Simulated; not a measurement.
# Run report: Rh₁₂C, geometry relaxation (part 1 of 2)

Rh₁₂C (slab, 13 atoms in the cell), computed with DFT PBE, scalar-relativistic, plane waves, PAW, PAW set soft_1, no spin polarisation.

The structure derives from an entry of the Crystallography Open Database. The input holds or restrains some coordinates. Forces given for the steps count only the free coordinates. Figures and captions count atoms from 1; the log counts them from 0 in places.

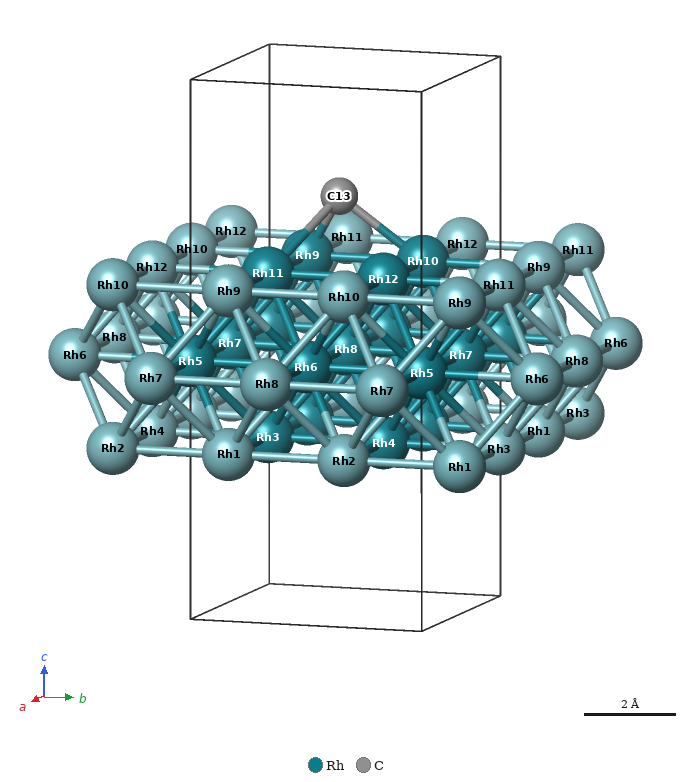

*The structure as given in the input (ball-and-stick view of the cell of the calculation, with the vacuum cut short, seen slightly off an axis; neighbours outside the cell are drawn fainter; atoms are numbered from 1 in the order of the input). An atom can appear more than once, as a periodic image.*

Near neighbours in the periodic cell (some may lie outside the picture): Rh has 8 Rh at 2.65 to 2.71 Å; Rh has 12 Rh at 2.65 to 2.71 Å; Rh has 1 C at 1.76 to 2.83 Å and 8 Rh at 2.65 to 2.71 Å; C has 3 Rh at 1.76 to 2.83 Å.

Input
```yaml
crystal:
  lattice:
    - [5.4165863251, 0.0, 0.0]
    - [0.0, 5.4165863251, 0.0]
    - [0.0, 0.0, 19.173739469]
  atoms:
    - { symbol: Rh, position: [0.25, 0.25, 0.2086186686] }
    - { symbol: Rh, position: [0.25, 0.75, 0.2086186686] }
    - { symbol: Rh, position: [0.75, 0.25, 0.2086186686] }
    - { symbol: Rh, position: [0.75, 0.75, 0.2086186686] }
    - { symbol: Rh, position: [0.0, 0.0, 0.3044995961] }
    - { symbol: Rh, position: [0.0, 0.5, 0.3044995961] }
    - { symbol: Rh, position: [0.5, 0.0, 0.3044995961] }
    - { symbol: Rh, position: [0.5, 0.5, 0.3044995961] }
    - { symbol: Rh, position: [0.25, 0.25, 0.4002213278] }
    - { symbol: Rh, position: [0.25, 0.75, 0.4002213278] }
    - { symbol: Rh, position: [0.75, 0.25, 0.4002213278] }
    - { symbol: Rh, position: [0.75, 0.75, 0.4002213278] }
    - { symbol: C, position: [0.3333333333, 0.4166666667, 0.4753240485] }
basis:
  ecutwfc: 420
kpoints:
  mp_grid: { grid: [5, 5, 1] }
hamiltonian:
  xc: pbe
  pseudopotentials: { kind: paw, paw: { folder: soft_1 } }
scf:
  occupations: { method: gaussian, width: 0.1 }
output:
  forces: true
  eigenvalues: true
relax:
  adjacent_minimum: "off"
  f_tol: 0.025
  max_steps: 16
  constraints:
    - { sites: [0, 1, 2, 3, 4, 5, 6, 7, 8, 9, 10, 11] }
    - { sites: [12], fix: xy }
efield:
  axis: 3
  dipole_correction: true
  ramp_width: 0.04
```

Launch command:
```bash
dft run input.yaml --threads 4 --pin off --max-ram 12288MiB --backend cpu --events-out ev --progress --plain --runs-dir out
```

Log
```
Engine: dft, aarch64-unknown-linux-gnu
Pseudopotentials: kind: paw
Pseudopotential: Rh, paw, valence charge 17, recommended cutoff 420 eV (normal), [file]
Pseudopotential: C, paw, valence charge 4, recommended cutoff 420 eV (normal), [file]
Functional definition: PBE
  parameter kappa = 0.804
  parameter beta = 0.06672455060314922
  exchange = pbe_x(kappa = kappa, mu = beta*pi^2/3)
  correlation = pbe_c(beta = beta)
Crystal: 13 atoms, lattice volume = 562.546 Å³
Basis set: ecut = 420 eV, 10949 PW (Γ), exchange–correlation on 80×80×270 points (8 copies of the dense FFT grid, shifted against one another)
Bands: 125, of which v1, the nominal top of the filled ones, is band 104 counted from 1 (103 counted from 0)
Symmetry: 1 space group operations
Space group: P1 (ITA 1), of the structure as read, at distance tolerance 8.3e-5 Å
k-points: 13 of 25 (time reversal used)
Non-local potential: Rh, projectors of the file, l = 0: 3, l = 1: 2, l = 2: 2, l = 3: 1
Non-local potential: C, projectors of the file, l = 0: 2, l = 1: 2, l = 2: 1
PAW form: soft (Blöchl's): semilocal exchange-correlation on the pseudo side does not see the compensation charge
PAW one-centre angular grid: Rh, 590 points (default); XC on 64 Gauss nodes
PAW one-centre angular grid: C, 110 points (default); XC on 64 Gauss nodes
Initial density: superposition of atomic densities (neutral atoms: chi_scale 0, normalization atom)
Initial wavefunctions: pseudopotential atomic-orbital guess
Functional: x = pbe(κ = 0.804, μ = 0.2195149727645171), c = pbe(β = 0.06672455060314922)
SCF iter   1: F=—  HF=-77081.819153 eV  |F-HF|=—  |Δ(HF+E_count)|=         —  Δρ=6.20e-2  dr2=2.65e1  ethr=3.10e-3  p=-0.000 e·Å  D=-4.45e-5 V/Å  ΔV_dip=0.00 eV  dr2_dipole=1.04e0  V_vac-E_F(+/−)=5.83/5.82 eV  ⟨swp⟩=9.1  Hψ=7107  notcnv=0  defer=11
efield: sawtooth ramp at fractional position 0.8220 (placed from the atoms, in the widest stretch of the axis that holds none; the zero of the levels goes with the place), width 0.0400; the density the first Hamiltonian is built on has a dipole p = -0.000 e·Å; the dipole correction subtracts the counter field D = -4.45e-5 V/Å, which shifts the + side's vacuum level by +0.00 eV against the − side's; the planar-averaged density in the ramp window peaks in size at 4.8e-5 e/Å³
preconditioner: auto → LDOS  [metal: Δε(μ)=0.039 eV  Ē_g=5.291 eV  σ=0.100 eV  W_gap=0.22  n_scr=102 (ndim 8)  ℏωp=16.6 eV  f_vac=0.603  D(μ)=14.26/eV (n_scr^D=92)  β→1.0]
SCF iter   2: F=—  HF=-77085.705946 eV  |F-HF|=—  |Δ(HF+E_count)|=    3.89e0  Δρ=7.53e-2  dr2=3.59e1  ethr=3.10e-3  p=-0.132 e·Å  D=-4.24e-2 V/Å  ΔV_dip=0.81 eV  dr2_dipole=1.10e-1  V_vac-E_F(+/−)=5.78/4.96 eV  ⟨swp⟩=3.8  Hψ=4302  notcnv=0  defer=117
SCF iter   3: F=—  HF=-77076.040216 eV  |F-HF|=—  |Δ(HF+E_count)|=    9.67e0  Δρ=1.61e-2  dr2=1.46e0  ethr=3.10e-3  p=-0.086 e·Å  D=-2.76e-2 V/Å  ΔV_dip=0.53 eV  dr2_dipole=5.08e-4  V_vac-E_F(+/−)=5.74/5.21 eV  ⟨swp⟩=2.8  Hψ=3512  notcnv=0  defer=107
SCF iter   4: F=—  HF=-77075.652931 eV  |F-HF|=—  |Δ(HF+E_count)|=   3.87e-1  Δρ=2.82e-3  dr2=7.31e-2  ethr=7.04e-4  p=-0.093 e·Å  D=-3.00e-2 V/Å  ΔV_dip=0.58 eV  dr2_dipole=8.57e-3  V_vac-E_F(+/−)=5.69/5.11 eV  ⟨swp⟩=2.8  Hψ=3334  notcnv=0  defer=109
SCF iter   5: F=—  HF=-77075.644720 eV  |F-HF|=—  |Δ(HF+E_count)|=   8.21e-3  Δρ=9.60e-4  dr2=1.02e-2  ethr=3.51e-5  p=-0.100 e·Å  D=-3.21e-2 V/Å  ΔV_dip=0.61 eV  dr2_dipole=7.51e-6  V_vac-E_F(+/−)=5.67/5.05 eV  ⟨swp⟩=2.2  Hψ=2891  notcnv=0  defer=109
SCF iter   6: F=—  HF=-77075.644112 eV  |F-HF|=—  |Δ(HF+E_count)|=   6.09e-4  Δρ=3.27e-4  dr2=1.22e-3  ethr=4.91e-6  p=-0.101 e·Å  D=-3.24e-2 V/Å  ΔV_dip=0.62 eV  dr2_dipole=6.40e-6  V_vac-E_F(+/−)=5.64/5.02 eV  ⟨swp⟩=2.3  Hψ=2665  notcnv=0  defer=109
SCF iter   7: F=—  HF=-77075.644157 eV  |F-HF|=—  |Δ(HF+E_count)|=   4.51e-5  Δρ=1.51e-4  dr2=4.13e-4  ethr=5.86e-7  p=-0.103 e·Å  D=-3.33e-2 V/Å  ΔV_dip=0.64 eV  dr2_dipole=4.31e-5  V_vac-E_F(+/−)=5.63/4.99 eV  ⟨swp⟩=3.2  Hψ=2884  notcnv=0  defer=109
SCF iter   8: F=—  HF=-77075.644132 eV  |F-HF|=—  |Δ(HF+E_count)|=   2.49e-5  Δρ=4.81e-5  dr2=2.65e-5  ethr=1.98e-7  p=-0.105 e·Å  D=-3.36e-2 V/Å  ΔV_dip=0.65 eV  dr2_dipole=1.31e-6  V_vac-E_F(+/−)=5.62/4.98 eV  ⟨swp⟩=2.2  Hψ=2243  notcnv=0  defer=109
SCF iter   9: F=-77075.644139 eV  HF=-77075.644138 eV  |F-HF|=8.84e-7  |Δ(HF+E_count)|=   6.65e-6  Δρ=2.28e-5  dr2=4.95e-6  ethr=7.51e-9  p=-0.105 e·Å  D=-3.38e-2 V/Å  ΔV_dip=0.65 eV  dr2_dipole=1.40e-7  V_vac-E_F(+/−)=5.62/4.97 eV  ⟨swp⟩=16.4  Hψ=7919  notcnv=0
SCF 1 converged in 9 iterations: F = -77075.644139 eV  dr2 = 4.95e-6
  greatest PAW one-centre occupation: 1.000 electrons in one spin orbital (limit 2), on the Rh atom at site 8 (counted from 0), in its partial waves of l = 0
relax step   1: F+E_penalty+E_count = -77075.64413928 eV  Δ(F+E_penalty+E_count) = +0.000e0 eV  max|allowed force component| = 1.320e0 eV/Å  Δτ_max = 0.0000 Å  (9 SCF iters, dr2 threshold 1.56e-5 eV, accepted)
Initial density: handed on by an earlier stage of this run
Initial wavefunctions: those handed on with the density
iter 1 solved again at ethr=3.19e-6 eV; its pass at ethr=3.10e-3 eV (dr2=6.63e-3 eV) is discarded
SCF iter   1: F=—  HF=-77075.681107 eV  |F-HF|=—  |Δ(HF+E_count)|=         —  Δρ=1.14e-3  dr2=7.10e-3  ethr=3.19e-6  p=-0.105 e·Å  D=-3.38e-2 V/Å  ΔV_dip=0.65 eV  dr2_dipole=2.53e-4  V_vac-E_F(+/−)=5.62/4.97 eV  ⟨swp⟩=2.7  Hψ=4546  notcnv=0  defer=112
efield: sawtooth ramp at fractional position 0.8220 (handed on by an earlier solve), width 0.0400; the density the first Hamiltonian is built on has a dipole p = -0.105 e·Å; the dipole correction subtracts the counter field D = -3.38e-2 V/Å, which shifts the + side's vacuum level by +0.65 eV against the − side's; the planar-averaged density in the ramp window peaks in size at 4.9e-5 e/Å³
preconditioner: auto → LDOS  [metal: Δε(μ)=0.036 eV  Ē_g=5.123 eV  σ=0.100 eV  W_gap=0.20  n_scr=102 (ndim 8)  ℏωp=16.6 eV  f_vac=0.610  D(μ)=17.56/eV (n_scr^D=122)  β→1.0]
SCF iter   2: F=—  HF=-77075.681354 eV  |F-HF|=—  |Δ(HF+E_count)|=   2.48e-4  Δρ=8.94e-4  dr2=8.49e-3  ethr=3.19e-6  p=-0.100 e·Å  D=-3.22e-2 V/Å  ΔV_dip=0.62 eV  dr2_dipole=6.03e-5  V_vac-E_F(+/−)=5.59/4.97 eV  ⟨swp⟩=3.0  Hψ=3036  notcnv=0  defer=112
SCF iter   3: F=—  HF=-77075.680081 eV  |F-HF|=—  |Δ(HF+E_count)|=   1.27e-3  Δρ=2.75e-4  dr2=8.33e-4  ethr=3.19e-6  p=-0.100 e·Å  D=-3.21e-2 V/Å  ΔV_dip=0.62 eV  dr2_dipole=1.56e-5  V_vac-E_F(+/−)=5.59/4.97 eV  ⟨swp⟩=2.9  Hψ=2723  notcnv=0  defer=112
SCF iter   4: F=—  HF=-77075.679932 eV  |F-HF|=—  |Δ(HF+E_count)|=   1.49e-4  Δρ=6.63e-5  dr2=5.22e-5  ethr=4.01e-7  p=-0.100 e·Å  D=-3.21e-2 V/Å  ΔV_dip=0.62 eV  dr2_dipole=2.38e-6  V_vac-E_F(+/−)=5.59/4.97 eV  ⟨swp⟩=3.1  Hψ=3159  notcnv=0  defer=112
SCF iter   5: F=-77075.679921 eV  HF=-77075.679923 eV  |F-HF|=1.22e-6  |Δ(HF+E_count)|=   9.38e-6  Δρ=1.95e-5  dr2=3.53e-6  ethr=2.51e-8  p=-0.100 e·Å  D=-3.21e-2 V/Å  ΔV_dip=0.61 eV  dr2_dipole=5.00e-8  V_vac-E_F(+/−)=5.58/4.97 eV  ⟨swp⟩=13.3  Hψ=7018  notcnv=0
SCF 2 converged in 5 iterations: F = -77075.679921 eV  dr2 = 3.53e-6
relax step   2: F+E_penalty+E_count = -77075.67992134 eV  Δ(F+E_penalty+E_count) = -3.578e-2 eV  max|allowed force component| = 6.293e-1 eV/Å  Δτ_max = 0.0364 Å  (5 SCF iters, dr2 threshold 1.00e-4 eV, accepted)
SCF iter   1: F=—  HF=-77075.690564 eV  |F-HF|=—  |Δ(HF+E_count)|=         —  Δρ=1.00e-3  dr2=5.36e-3  ethr=2.60e-5  p=-0.100 e·Å  D=-3.21e-2 V/Å  ΔV_dip=0.61 eV  dr2_dipole=1.40e-4  V_vac-E_F(+/−)=5.58/4.97 eV  ⟨swp⟩=3.2  Hψ=3417  notcnv=0  defer=112
efield: sawtooth ramp at fractional position 0.8220 (handed on by an earlier solve), width 0.0400; the density the first Hamiltonian is built on has a dipole p = -0.100 e·Å; the dipole correction subtracts the counter field D = -3.21e-2 V/Å, which shifts the + side's vacuum level by +0.61 eV against the − side's; the planar-averaged density in the ramp window peaks in size at 4.9e-5 e/Å³
preconditioner: auto → LDOS  [metal: Δε(μ)=0.025 eV  Ē_g=5.142 eV  σ=0.100 eV  W_gap=0.14  n_scr=102 (ndim 8)  ℏωp=16.6 eV  f_vac=0.610  D(μ)=17.63/eV (n_scr^D=122)  β→1.0]
SCF iter   2: F=—  HF=-77075.690430 eV  |F-HF|=—  |Δ(HF+E_count)|=   1.34e-4  Δρ=7.86e-4  dr2=6.40e-3  ethr=2.58e-6  p=-0.094 e·Å  D=-3.03e-2 V/Å  ΔV_dip=0.58 eV  dr2_dipole=2.65e-5  V_vac-E_F(+/−)=5.55/4.97 eV  ⟨swp⟩=3.0  Hψ=3513  notcnv=0  defer=114
SCF iter   3: F=—  HF=-77075.689411 eV  |F-HF|=—  |Δ(HF+E_count)|=   1.02e-3  Δρ=2.45e-4  dr2=6.56e-4  ethr=2.58e-6  p=-0.094 e·Å  D=-3.03e-2 V/Å  ΔV_dip=0.58 eV  dr2_dipole=1.50e-5  V_vac-E_F(+/−)=5.55/4.97 eV  ⟨swp⟩=2.2  Hψ=2710  notcnv=0  defer=114
SCF iter   4: F=—  HF=-77075.689295 eV  |F-HF|=—  |Δ(HF+E_count)|=   1.16e-4  Δρ=5.92e-5  dr2=4.36e-5  ethr=3.15e-7  p=-0.094 e·Å  D=-3.03e-2 V/Å  ΔV_dip=0.58 eV  dr2_dipole=1.64e-6  V_vac-E_F(+/−)=5.55/4.97 eV  ⟨swp⟩=3.0  Hψ=3069  notcnv=0  defer=114
SCF iter   5: F=-77075.689286 eV  HF=-77075.689287 eV  |F-HF|=1.17e-6  |Δ(HF+E_count)|=   8.02e-6  Δρ=1.86e-5  dr2=3.20e-6  ethr=1.19e-8  p=-0.094 e·Å  D=-3.02e-2 V/Å  ΔV_dip=0.58 eV  dr2_dipole=1.49e-8  V_vac-E_F(+/−)=5.55/4.97 eV  ⟨swp⟩=13.2  Hψ=7607  notcnv=0
SCF 3 converged in 5 iterations: F = -77075.689286 eV  dr2 = 3.20e-6
relax step   3: F+E_penalty+E_count = -77075.68928566 eV  Δ(F+E_penalty+E_count) = -9.364e-3 eV  max|allowed force component| = 5.128e-2 eV/Å  Δτ_max = 0.0318 Å  (5 SCF iters, dr2 threshold 2.48e-5 eV, accepted)
SCF iter   1: F=—  HF=-77075.689499 eV  |F-HF|=—  |Δ(HF+E_count)|=         —  Δρ=7.16e-5  dr2=2.31e-5  ethr=1.36e-7  p=-0.094 e·Å  D=-3.02e-2 V/Å  ΔV_dip=0.58 eV  dr2_dipole=4.71e-7  V_vac-E_F(+/−)=5.55/4.97 eV  ⟨swp⟩=2.9  Hψ=3249  notcnv=0
efield: sawtooth ramp at fractional position 0.8220 (handed on by an earlier solve), width 0.0400; the density the first Hamiltonian is built on has a dipole p = -0.094 e·Å; the dipole correction subtracts the counter field D = -3.02e-2 V/Å, which shifts the + side's vacuum level by +0.58 eV against the − side's; the planar-averaged density in the ramp window peaks in size at 4.9e-5 e/Å³
preconditioner: auto → LDOS  [metal: Δε(μ)=0.026 eV  Ē_g=5.139 eV  σ=0.100 eV  W_gap=0.15  n_scr=102 (ndim 8)  ℏωp=16.6 eV  f_vac=0.610  D(μ)=17.64/eV (n_scr^D=122)  β→1.0]
SCF iter   2: F=—  HF=-77075.689353 eV  |F-HF|=—  |Δ(HF+E_count)|=   1.46e-4  Δρ=6.14e-5  dr2=3.75e-5  ethr=1.11e-8  p=-0.094 e·Å  D=-3.03e-2 V/Å  ΔV_dip=0.58 eV  dr2_dipole=2.55e-7  V_vac-E_F(+/−)=5.55/4.97 eV  ⟨swp⟩=3.0  Hψ=3746  notcnv=0
SCF iter   3: F=—  HF=-77075.689348 eV  |F-HF|=—  |Δ(HF+E_count)|=   5.47e-6  Δρ=1.37e-5  dr2=1.82e-6  ethr=1.11e-8  p=-0.094 e·Å  D=-3.03e-2 V/Å  ΔV_dip=0.58 eV  dr2_dipole=4.65e-8  V_vac-E_F(+/−)=5.55/4.97 eV  ⟨swp⟩=2.5  Hψ=2718  notcnv=0
SCF iter   4: F=—  HF=-77075.689348 eV  |F-HF|=—  |Δ(HF+E_count)|=   9.91e-8  Δρ=3.55e-6  dr2=1.66e-7  ethr=8.76e-10  p=-0.094 e·Å  D=-3.03e-2 V/Å  ΔV_dip=0.58 eV  dr2_dipole=7.12e-9  V_vac-E_F(+/−)=5.55/4.97 eV  ⟨swp⟩=3.0  Hψ=3303  notcnv=0
SCF iter   5: F=-77075.689348 eV  HF=-77075.689348 eV  |F-HF|=7.51e-9  |Δ(HF+E_count)|=   2.15e-9  Δρ=1.00e-6  dr2=9.10e-9  ethr=4.81e-11  p=-0.094 e·Å  D=-3.03e-2 V/Å  ΔV_dip=0.58 eV  dr2_dipole=6.33e-12  V_vac-E_F(+/−)=5.55/4.97 eV  ⟨swp⟩=10.2  Hψ=6729  notcnv=0
SCF 4 converged in 5 iterations: F = -77075.689348 eV  dr2 = 9.10e-9
relax step   4: F+E_penalty+E_count = -77075.68934762 eV  Δ(F+E_penalty+E_count) = -6.196e-5 eV  max|allowed force component| = 2.330e-5 eV/Å  Δτ_max = 0.0023 Å  (5 SCF iters, accepted)
```

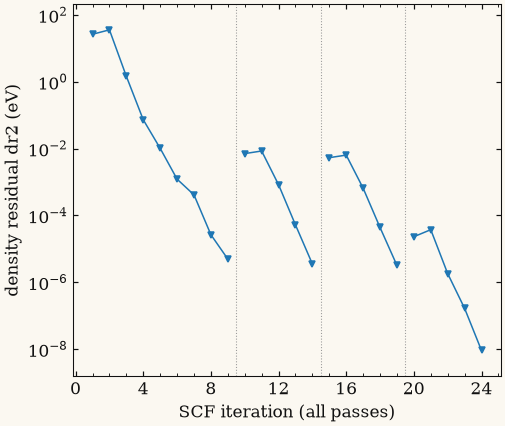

*Convergence of the self-consistent field: density residual dr2 against the SCF iteration. The dotted lines part the SCF passes of the relaxation: geometry steps, rejected trials and re-solves on a re-selected basis.*

The passes take 9, 5, 5 and 5 iterations.

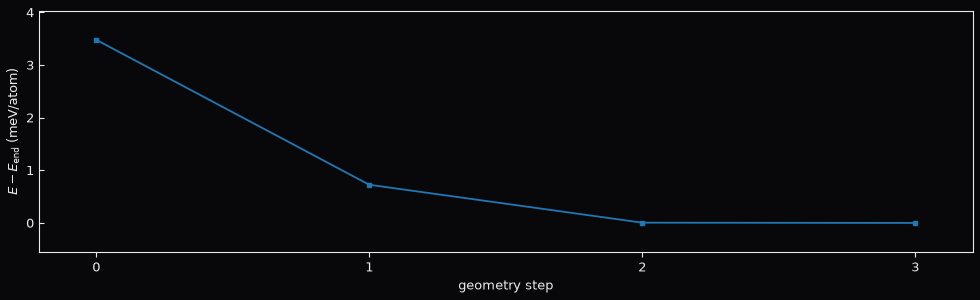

*Progress of the restrained relaxation, step by step (the first geometry is step 0 here and step 1 in the log).*

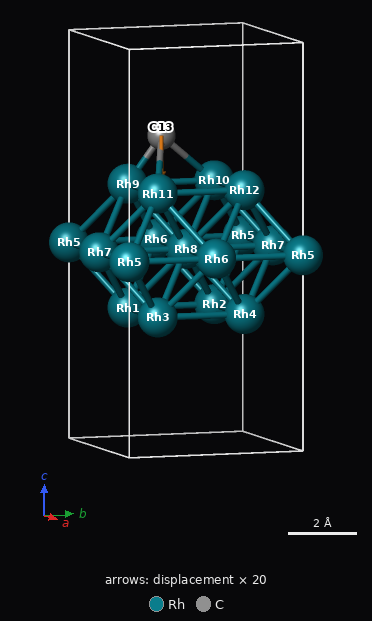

*The starting structure with the displacements as orange arrows, magnified 20 times (ball-and-stick view of the cell of the calculation, with the vacuum cut short, seen slightly off an axis).*

After 3 geometry steps the energy has fallen by 3.5 meV per atom. The largest force component goes from 1.3 to under 0.0001 eV/Å. The atom that moves furthest is C13 (0.066 Å). Rh stays in place. The lattice vectors keep their values. Distances before and after: Rh9–C13 1.759 → 1.705 Å, Rh10–C13 2.353 → 2.313 Å, Rh11–C13 2.825 → 2.792 Å. Among the angles that change: Rh9–C13–Rh10 81.0° → 83.3°. (Atoms are counted from 1 in the order of the input.)

```
SCF converged after 5 iterations
Free energy (F): -77075.689348 eV
Harris-Foulkes:  -77075.689348 eV  (|F-HF|=7.51e-9)
Internal energy: -77075.601174 eV  (E = F + TS)
E sigma→0 (E₀):  -77075.645261 eV
Entropy (-TS):   -0.088174 eV (-6.783 meV/atom)
Fermi energy:    3.055505 eV
Dipole field:    D = -0.030294 V/Å  (p = -0.094180 e·Å, saw-weighted, corrected)
Work function:   Φ+ = 5.5502 eV   Φ− = 4.9695 eV
Levels:          The Fermi level and band energies are counted from a zero that moves with the ramp; work functions are not
```

Timing: the PBE relaxation behind this (13 atoms in its input) took 3.1 min (wall time) on 4 threads of Arm Neoverse N1, with a peak memory of 1.9 GiB. The host was shared, so the time is rough. The program was a development build.
